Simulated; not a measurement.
TaAgO$_{3}$: band-structure calculation

- system: TaAgO$_{3}$ (Pm-3m, 5 atoms in the cell)
- method: DFT, r2SCAN, plane waves, PAW, no spin polarisation

The structure derives from a Materials Project entry. The geometry comes from this level: r2SCAN.

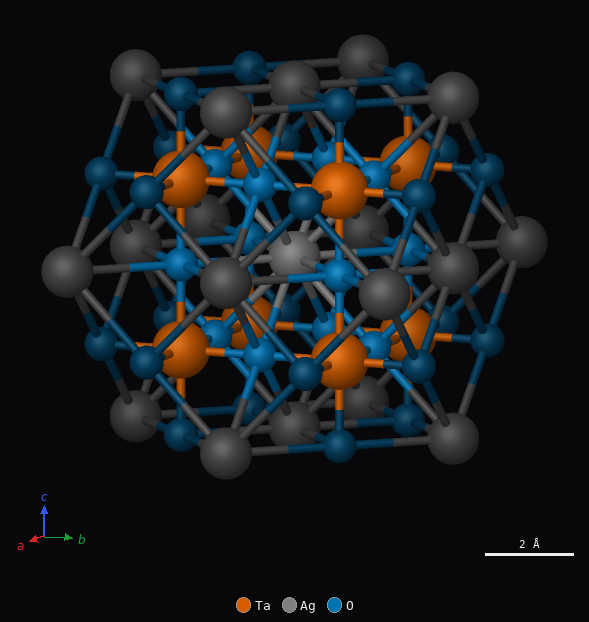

Fig. 1: The structure as given in the input (ball-and-stick view of the cell of the calculation, seen slightly off an axis; neighbours outside the cell are drawn fainter). An atom can appear more than once, as a periodic image.

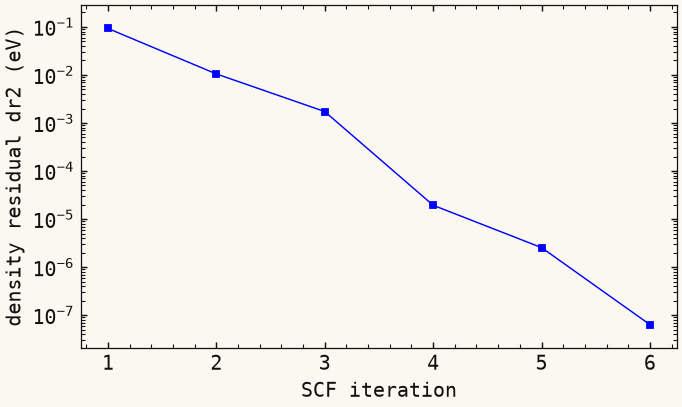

Fig. 2: Convergence of the self-consistent field: density residual dr2 against the SCF iteration. The residual falls at every step.

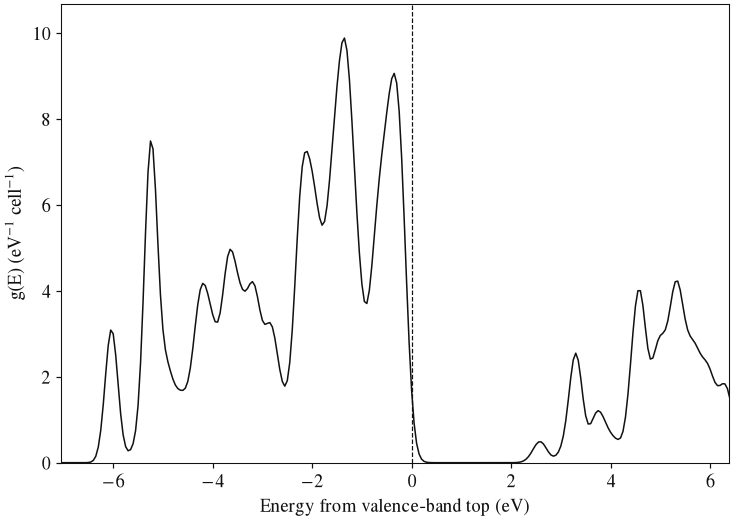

Fig. 3: Density of states (the curve is built from the levels of the k mesh with Gaussians 0.3 eV wide, which also blur the band edges), with energies from the valence-band top. There is a gap of 2.38 eV on the k-point mesh. Small ripples come from the finite k-point mesh.

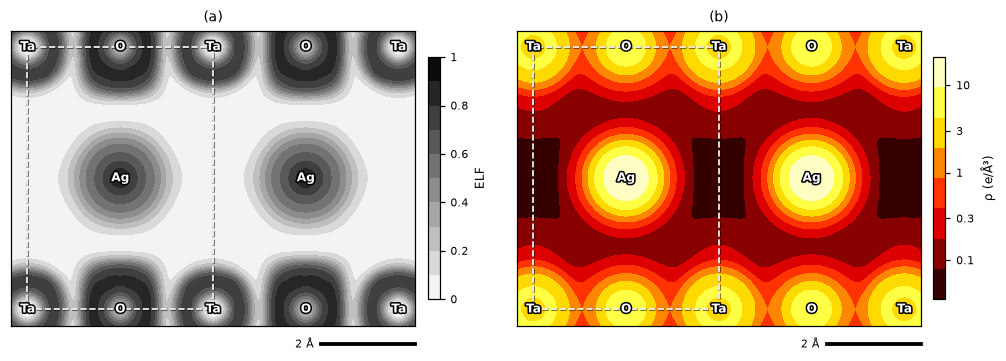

Fig. 4: (a) ELF; (b) valence charge density (pseudo) on the (011̄) plane of the conventional cell. The section cuts through Ta, Ag and O sites. Ta–O (1.98 Å): the density is about 0.9 e/Å³ at the midpoint; the ELF peaks at about 0.85 in the valence shell of O, 0.6 Å from its nucleus, and drops to about 0.20 between the two atoms. Away from the nuclei the density in this plane falls to 0.04 e/Å³ at its lowest. The strong features right at Ta and Ag lie inside the PAW spheres (semicore, d or f shells) and say nothing about bonding. Core electrons are frozen (PAW), so the fields are smoothed inside the atomic spheres.

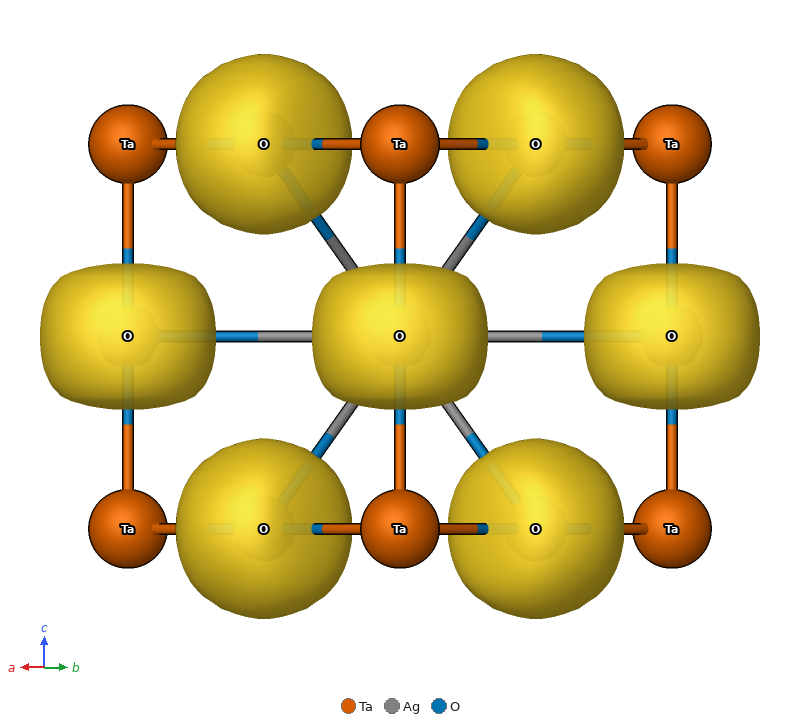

Fig. 5: Isosurface of the electron localisation function at 0.65 (yellow), seen along [110]. Core shells and regions of very low density are left out. Sticks mark near contacts. The outline is the cell set on symmetry axes. Along the contacts the grid gives the following. Ta–O (1.98 Å): the ELF peaks at about 0.85 in the valence shell of O, 0.6 Å from its nucleus, and drops to about 0.20 between the two atoms.

These pictures come from the run below.

**Input file**
```yaml
crystal:
  lattice:
    - [3.9576878895, 0.0, 0.0]
    - [0.0, 3.9576878895, 0.0]
    - [0.0, 0.0, 3.9576878895]
  atoms:
    - { symbol: Ta, position: [0.0, 0.0, 0.0] }
    - { symbol: Ag, position: [0.5, 0.5, 0.5] }
    - { symbol: O, position: [0.0, 0.0, 0.5] }
    - { symbol: O, position: [0.0, 0.5, 0.0] }
    - { symbol: O, position: [0.5, 0.0, 0.0] }
kpoints:
  mp_grid: { grid: [6, 6, 6] }
  band_path:
    path:
      - [0.0, 0.0, 0.0]
      - [0.0, 0.5, 0.0]
      - [0.5, 0.5, 0.0]
      - [0.5, 0.5, 0.5]
      - [0.0, 0.5, 0.5]
    npoints: 1
hamiltonian:
  xc: r2scan
scf:
  occupations: { method: fixed }
  n_extra_bands: 5
output:
  forces: true
  stress: true
  eigenvalues: true
  write_density: true
  write_potential: true
  elf: true
  volumetric_format: npy
```

Command:
```bash
dft run input.yaml --threads 4 --pin off --max-ram 5529MiB --backend cpu --events-out ev --progress --plain --runs-dir out
```

**Log**
```
scf.n_extra_bands = 5 over 25 filled bands (N_el = 50.0): the run solves 30 bands
Engine: dft, x86_64-unknown-linux-gnu
Pseudopotentials: kind: paw
Pseudopotential: Ta, paw, valence charge 13, recommended cutoff 500 eV (meta_gga), Ta.paw
Pseudopotential: Ag, paw, valence charge 19, recommended cutoff 500 eV (meta_gga), Ag.paw
Pseudopotential: O, paw, valence charge 6, recommended cutoff 500 eV (meta_gga), O.paw
Functional definition: r2SCAN
  parameter k0 = 0.174
  parameter k1 = 0.065
  parameter a1 = 4.9479
  exchange = r2scan_x(k0 = k0, k1 = k1, a1 = a1)
  correlation = r2scan_c
Crystal: 5 atoms, lattice volume = 61.990 Å³
Basis set: ecut = 500 eV, 1575 PW (Γ), exchange–correlation on 120×120×120 points (64 copies of the dense FFT grid, shifted against one another)
Bands: 30, of which v1, the nominal top of the filled ones, is band 25 counted from 1 (24 counted from 0)
Symmetry: 48 space group operations
Space group: Pm-3m (ITA 221), of the structure as read, at distance tolerance 4.0e-5 Å
k-points: 20 of 216
Non-local potential: Ta, projectors of the file, l = 0: 3, l = 1: 2, l = 2: 2, l = 3: 1
Non-local potential: Ag, projectors of the file, l = 0: 3, l = 1: 2, l = 2: 2, l = 3: 1
Non-local potential: O, projectors of the file, l = 0: 2, l = 1: 2, l = 2: 1
PAW form: soft (Blöchl's): semilocal exchange-correlation on the pseudo side does not see the compensation charge
PAW frozen core: Ta, regenerated for the run's functional (the file was generated under x = pbe(κ = 0.804, μ = 0.2195149727645171), c = pbe(β = 0.06672455060314922))
PAW frozen core: Ag, regenerated for the run's functional (the file was generated under x = pbe(κ = 0.804, μ = 0.2195149727645171), c = pbe(β = 0.06672455060314922))
PAW frozen core: O, regenerated for the run's functional (the file was generated under x = pbe(κ = 0.804, μ = 0.2195149727645171), c = pbe(β = 0.06672455060314922))
PAW one-centre angular grid: Ta, 590 points (default); XC on 160 Gauss nodes
PAW one-centre angular grid: Ag, 590 points (default); XC on 160 Gauss nodes
PAW one-centre angular grid: O, 302 points (default); XC on 160 Gauss nodes
Initial density: superposition of atomic densities (neutral atoms: chi_scale 0, normalization atom), corrected by the library's trained network
Initial wavefunctions: pseudopotential atomic-orbital guess
Functional: x = r2scan, c = r2scan; τ floored in thin density (d = 2e-4 eV/Å³)
SCF iter   1: F=—  HF=-19257.250260 eV  |F-HF|=—  |Δ(HF+E_count)|=         —  Δρ=1.21e-2  dr2=9.27e-2  dr2_τ=2.52e-1  ethr=1.77e-3  ⟨swp⟩=4.2  Hψ=2081  notcnv=0  defer=29
preconditioner: auto → Resta (q_TF=auto, 2.632 Å⁻¹)  ε∞=7.2  [insulator: Δε(μ)=2.462 eV  Ē_g=11.025 eV  n_scr=18 (ndim 8)  ℏωp=27.5 eV  f_vac=0.003  ε∞_Penn≈7.2]
SCF iter   2: F=—  HF=-19257.285866 eV  |F-HF|=—  |Δ(HF+E_count)|=   3.56e-2  Δρ=5.89e-3  dr2=1.05e-2  dr2_τ=3.92e-3  ethr=1.85e-4  ⟨swp⟩=2.0  Hψ=1148  notcnv=0  defer=50
SCF iter   3: F=—  HF=-19257.286349 eV  |F-HF|=—  |Δ(HF+E_count)|=   4.82e-4  Δρ=2.31e-3  dr2=1.73e-3  dr2_τ=2.16e-4  ethr=2.10e-5  ⟨swp⟩=2.0  Hψ=628  notcnv=0  defer=52
SCF iter   4: F=—  HF=-19257.286404 eV  |F-HF|=—  |Δ(HF+E_count)|=   5.55e-5  Δρ=2.67e-4  dr2=1.94e-5  dr2_τ=6.78e-6  ethr=3.45e-6  ⟨swp⟩=2.6  Hψ=817  notcnv=0  defer=52
SCF iter   5: F=—  HF=-19257.286411 eV  |F-HF|=—  |Δ(HF+E_count)|=   6.63e-6  Δρ=8.88e-5  dr2=2.55e-6  dr2_τ=5.65e-7  ethr=3.89e-8  ⟨swp⟩=2.8  Hψ=1101  notcnv=0  defer=21
SCF iter   6: F=-19257.286413 eV  HF=-19257.286413 eV  |F-HF|=4.40e-8  |Δ(HF+E_count)|=   1.80e-6  Δρ=1.63e-5  dr2=6.36e-8  dr2_τ=2.67e-8  ethr=2.00e-10  ⟨swp⟩=13.1  Hψ=4876  notcnv=0
SCF 1 converged in 6 iterations: F = -19257.286413 eV  dr2 = 6.36e-8
  greatest PAW one-centre occupation: 1.003 electrons in one spin orbital (limit 2), on the Ag atom at site 1 (counted from 0), in its partial waves of l = 1
NSCF: frozen V_eff on 5 k-points
SCF converged after 6 iterations
Free energy (F): -19257.286413 eV
Harris-Foulkes:  -19257.286413 eV  (|F-HF|=4.40e-8)
Internal energy: -19257.286413 eV  (E = F + TS)
E sigma→0 (E₀):  -19257.286413 eV
Fermi energy:    10.686304 eV
--- Per-component energies (eV) ---
  E_band       = -501.699893
  E_kinetic    = 1421.949697
  E_local      = -4129.014024  (includes V_loc(G=0)·N_el)
  E_nonlocal   = 243.083552
  E_hartree    = 1687.676502
  E_xc         = -600.221294
  E_vxc        = -797.003382  (∫ρ·V_xc dr)
  E_paw        = -12830.182682  (= ΣΔE_a)
  E_vpaw       = -665.884423  (= ΣTr[D̂ρ^β])
  E_aug_tail   = 0.003185  (compensation charges beyond the density's cutoff)
  E_vtau       = 49.820957  (kinetic-family band-sum trace: ∫τ·v_τ [+ j·A + Jᵃ·Aᵃ] dr)
  E_ewald      = -5049.219935
  E_core_change = -1.361414  (= ΣΔE_core)
  E_smearing   = -0.000000  (= −TS)
  E_closure    = 0.000000  (closes the sum)
  Σ components = -19257.286413   (vs F -19257.286413, Δ=0.00e0)
--- Forces (eV/Å), atoms counted from 1 ---
  atom   1  Ta    -0.00000000    -0.00000000     0.00000000
  atom   2  Ag     0.00000000    -0.00000000    -0.00000000
  atom   3  O      0.00000000     0.00000000    -0.00000000
  atom   4  O      0.00000000     0.00000000    -0.00000000
  atom   5  O      0.00000000    -0.00000000     0.00000000
  max |Σ_I F_I| component: 1.78e-28 eV/Å
--- Stress (GPa, compression-positive) ---
        0.006370       0.000000       0.000000
        0.000000       0.006370       0.000000
       -0.000000       0.000000       0.006370
  P = ⅓ Tr σ = 0.0064 GPa (0.064 kbar)
--- Band table (eV; the first three rows and the last of 20) ---
  k-point 0: bands = ["-80.6203", "-58.9029", "-43.3200", "-43.3200", "-43.3200", "-24.7301", "-24.7301", "-24.7301", "-8.4123", "-7.6357", "-7.6357", "7.4848", "7.4848", "7.4848", "9.0206", "9.0206", "9.1245", "9.1245", "9.1245", "9.2067", "9.2067", "9.2067", "9.5356", "9.5356", "9.5356", "13.0670", "13.3416", "13.3416", "13.3416", "17.7712"]
  k-point 1: bands = ["-80.6203", "-58.9028", "-43.3203", "-43.3200", "-43.3200", "-24.7580", "-24.7291", "-24.7291", "-8.2983", "-7.6292", "-7.4634", "6.9043", "7.4140", "7.4140", "8.4131", "8.4559", "8.4559", "8.5956", "9.0949", "9.1492", "9.3419", "9.3419", "9.8012", "9.8194", "9.8194", "13.3065", "13.7106", "14.0371", "14.0371", "17.7785"]
  k-point 2: bands = ["-80.6202", "-58.9025", "-43.3209", "-43.3199", "-43.3199", "-24.8131", "-24.7271", "-24.7271", "-8.1573", "-7.6160", "-6.9735", "5.4319", "7.3127", "7.3127", "7.6369", "7.7901", "7.7901", "7.9037", "9.1604", "9.1604", "9.1999", "9.2454", "10.2832", "10.3274", "10.3274", "13.2349", "15.1097", "15.3015", "15.3015", "17.7920"]
  k-point 19: bands = ["-80.6202", "-58.9013", "-43.3210", "-43.3210", "-43.3210", "-24.8312", "-24.8312", "-24.8312", "-6.6018", "-6.6018", "-6.6018", "4.6664", "4.6664", "4.7366", "5.5000", "5.5000", "5.5000", "9.2121", "9.2121", "9.2121", "9.4189", "9.4189", "10.3162", "10.3162", "10.3162", "14.8777", "17.4184", "17.4184", "17.4184", "21.9904"]
```

**File bands.tsv**
```
# k_distance	band_0	band_1	band_2	band_3	band_4	band_5	band_6	band_7	band_8	band_9	band_10	band_11	band_12	band_13	band_14	band_15	band_16	band_17	band_18	band_19	band_20	band_21	band_22	band_23	band_24	band_25	band_26	band_27	band_28	band_29
# fermi_ev = 10.686304
# lock_threshold_ev = 1e-6
# [0, 0, 0] at k_distance = 0.000000
# [0, 0.5, 0] at k_distance = 0.793795
# [0.5, 0.5, 0] at k_distance = 1.587590
# [0.5, 0.5, 0.5] at k_distance = 2.381385
# [0, 0.5, 0.5] at k_distance = 3.175180
# levels_relative_to = fermi_ev
# free_energy_ev = -19257.286413
# largest_residual_norms_ev = 6.696e-4 5.655e-4 4.363e-4 5.345e-4 6.646e-4 9.742e-4 7.673e-4 1.041e-3 3.991e-4 5.347e-4 5.991e-4 5.376e-4 7.306e-4 1.543e-3 1.162e-3 7.428e-4 1.200e-3 1.294e-3 1.759e-3 5.762e-4 3.612e-4 2.962e-4 1.426e-3 1.470e-3 1.575e-3 1.260e-3 1.428e-3 8.879e-4 1.414e-3 1.768e-3
0.000000	-91.306568	-69.589196	-54.006312	-54.006312	-54.006312	-35.416403	-35.416403	-35.416403	-19.098581	-18.322008	-18.322008	-3.201481	-3.201481	-3.201481	-1.665735	-1.665735	-1.561756	-1.561756	-1.561756	-1.479605	-1.479605	-1.479605	-1.150691	-1.150691	-1.150691	2.380678	2.655340	2.655340	2.655340	7.084911
0.793795	-91.306540	-69.588662	-54.007510	-54.006209	-54.006209	-35.526558	-35.412401	-35.412401	-18.799722	-18.295765	-17.349658	-6.046436	-3.339414	-3.339414	-3.334532	-3.242408	-3.242408	-2.969879	-1.579627	-1.579627	-1.460332	-1.363492	-0.230268	-0.155037	-0.155037	2.512098	5.234449	5.234449	5.682420	7.022637
1.587590	-91.306521	-69.588153	-54.007428	-54.007428	-54.006127	-35.521773	-35.521773	-35.408314	-18.541497	-17.303190	-17.303190	-6.056909	-6.034636	-5.639428	-3.799759	-3.799759	-2.378211	-2.378211	-2.045235	-1.578714	-1.340184	-1.253687	-0.530416	-0.530416	0.000000	5.297340	5.297340	6.037423	6.808914	8.266227
2.381385	-91.306493	-69.587616	-54.007314	-54.007314	-54.007314	-35.517487	-35.517487	-35.517487	-17.288106	-17.288106	-17.288106	-6.019952	-6.019952	-5.949737	-5.186331	-5.186331	-5.186331	-1.474174	-1.474174	-1.474174	-1.267434	-1.267434	-0.370055	-0.370055	-0.370055	4.191391	6.732051	6.732051	6.732051	11.304117
3.175180	-91.306521	-69.588153	-54.007428	-54.007428	-54.006127	-35.521773	-35.521773	-35.408314	-18.541497	-17.303190	-17.303190	-6.056909	-6.034636	-5.639428	-3.799759	-3.799759	-2.378211	-2.378211	-2.045234	-1.578714	-1.340184	-1.253687	-0.530416	-0.530416	0.000000	5.297340	5.297340	6.037423	6.808914	8.266227
```

**File rho_z.tsv**
```
# z_ang	rho[e/angstrom^3]
# format = dft-planar-average/11
# lattice	3.957687889	0.000000000	0.000000000
# lattice	0.000000000	3.957687889	0.000000000
# lattice	0.000000000	0.000000000	3.957687889
# sites	5
# site	73	0.000000000	0.000000000	0.000000000
# site	47	1.978843945	1.978843945	1.978843945
# site	8	0.000000000	0.000000000	1.978843945
# site	8	0.000000000	1.978843945	0.000000000
# site	8	1.978843945	0.000000000	0.000000000
0.000000	1.459820e0
0.131923	1.394152e0
0.263846	1.206335e0
0.395769	9.373648e-1
0.527692	6.594512e-1
0.659615	4.365196e-1
0.791538	2.913452e-1
0.923461	2.216576e-1
1.055383	2.175189e-1
1.187306	2.777452e-1
1.319229	4.195351e-1
1.451152	6.563503e-1
1.583075	9.715694e-1
1.714998	1.301575e0
1.846921	1.553656e0
1.978844	1.647914e0
2.110767	1.553656e0
2.242690	1.301575e0
2.374613	9.715694e-1
2.506536	6.563503e-1
2.638459	4.195351e-1
2.770382	2.777452e-1
2.902304	2.175189e-1
3.034227	2.216576e-1
3.166150	2.913452e-1
3.298073	4.365196e-1
3.429996	6.594512e-1
3.561919	9.373648e-1
3.693842	1.206335e0
3.825765	1.394152e0
```

**File v_z.tsv**
```
# z_ang	v_es[eV]	v_tot[eV]
# format = dft-planar-average/11
# xc	r2scan
# density_cutoff_ev	2000
# datasets	Ta=:simpson_from_first_knot:soft:shift=0	Ag=:simpson_from_first_knot:soft:shift=0	O=:simpson_from_first_knot:soft:shift=0
# lattice	3.957687889	0.000000000	0.000000000
# lattice	0.000000000	3.957687889	0.000000000
# lattice	0.000000000	0.000000000	3.957687889
# sites	5
# site	73	0.000000000	0.000000000	0.000000000
# site	47	1.978843945	1.978843945	1.978843945
# site	8	0.000000000	0.000000000	1.978843945
# site	8	0.000000000	1.978843945	0.000000000
# site	8	1.978843945	0.000000000	0.000000000
0.000000	-3.677916e0	-1.960359e1
0.131923	-2.934231e0	-1.871811e1
0.263846	-8.850022e-1	-1.613561e1
0.395769	2.027382e0	-1.215570e1
0.527692	5.350874e0	-7.398326e0
0.659615	8.481892e0	-2.718211e0
0.791538	1.046422e1	6.051379e-1
0.923461	1.158950e1	2.561967e0
1.055383	1.210335e1	3.332782e0
1.187306	1.192927e1	2.722726e0
1.319229	1.109105e1	9.722970e-1
1.451152	9.574772e0	-1.537599e0
1.583075	7.950657e0	-4.108164e0
1.714998	6.535789e0	-6.242753e0
1.846921	5.555948e0	-7.628413e0
1.978844	5.199504e0	-8.124821e0
2.110767	5.555948e0	-7.628413e0
2.242690	6.535789e0	-6.242753e0
2.374613	7.950657e0	-4.108164e0
2.506536	9.574772e0	-1.537599e0
2.638459	1.109105e1	9.722970e-1
2.770382	1.192927e1	2.722726e0
2.902304	1.210335e1	3.332782e0
3.034227	1.158950e1	2.561967e0
3.166150	1.046422e1	6.051379e-1
3.298073	8.481892e0	-2.718211e0
3.429996	5.350874e0	-7.398326e0
3.561919	2.027382e0	-1.215570e1
3.693842	-8.850022e-1	-1.613561e1
3.825765	-2.934231e0	-1.871811e1
```

**Results in brief**

| quantity | value |
| --- | --- |
| outcome | converged |
| space group (tolerance 0.01 Å) | Pm-3m (221) |
| electrons treated | 50 |
| free energy | −19257.2864 eV |
| Fermi energy | 10.686 eV |
| gap on the k-point mesh | 2.38 eV |
| pressure | 0.01 GPa |
| largest force (length of the vector) | under 0.001 eV/Å |
| hardware | 4 threads of AMD EPYC (Zen 5), 32 GiB of memory available, shared host |
| wall time | 0.93 s (CPU time 2.9 s) |
| peak memory | 0.57 GiB |

**Remarks**

Spin–orbit coupling is left out, which matters for Ta.
